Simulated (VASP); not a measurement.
# Electronic density of states of Sr₃ZnIrO₆

Sr₃ZnIrO₆, trigonal, space group R3̄c (No. 167), a = 9.424 Å and c = 11.153 Å. Computed with LDA in VASP (5 × 5 × 5 k-points). The cell was relaxed with LDA. Zero is the Fermi level.

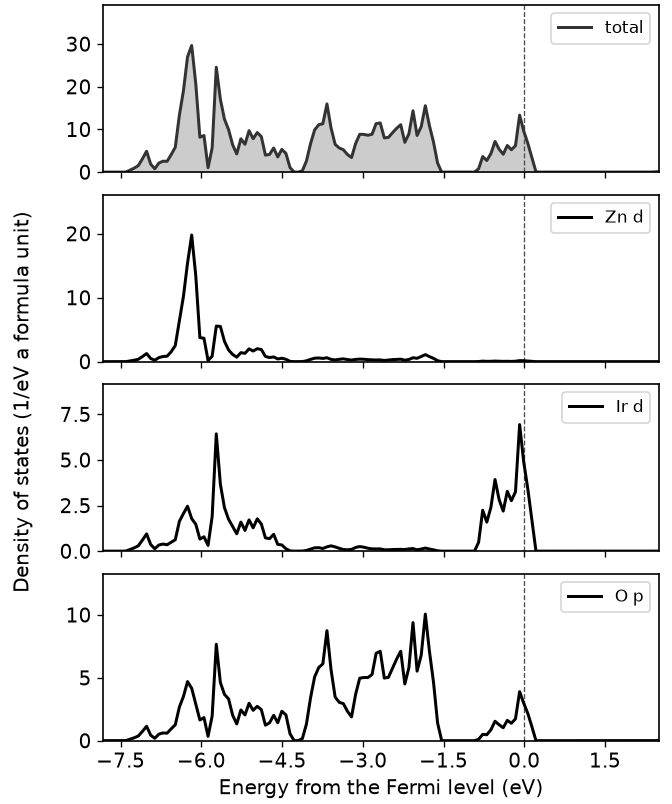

At the Fermi level there are 8.7 states per eV and formula unit; within 0.3 eV of it the states are a mix of Ir d (50 %) and O p (30 %). That is more than the 4.5 that the 2 eV below average. The filled states reach without a break from zero down to about −0.8 eV and hold 5 electrons a formula unit; taken together they are mostly Ir d (about 55 %), then O p (25 %). The next group, from −4.1 to −1.6 eV, holds 22 electrons: mostly O p (about 60 %). Below them, between −7.3 and −4.4 eV, lie states for 24 electrons: a mix of Zn d (35 %), O p (25 %) and Ir d (15 %). The run's other 36 electrons a formula unit lie deeper. Shares are parts of the total, and like the curves by orbital they count only what lies inside spheres round the atoms. Spin–orbit coupling is left out; with Ir in the crystal it would split and shift some of these bands.

Measured cost: 4.1 min on 8 MPI ranks of Intel Xeon 6975P-C (Granite Rapids), shared host (VASP, SCF and DOS, LDA, Sr3ZnIrO6, 22 atoms, k-mesh 5×5×5, cutoff 520 eV).
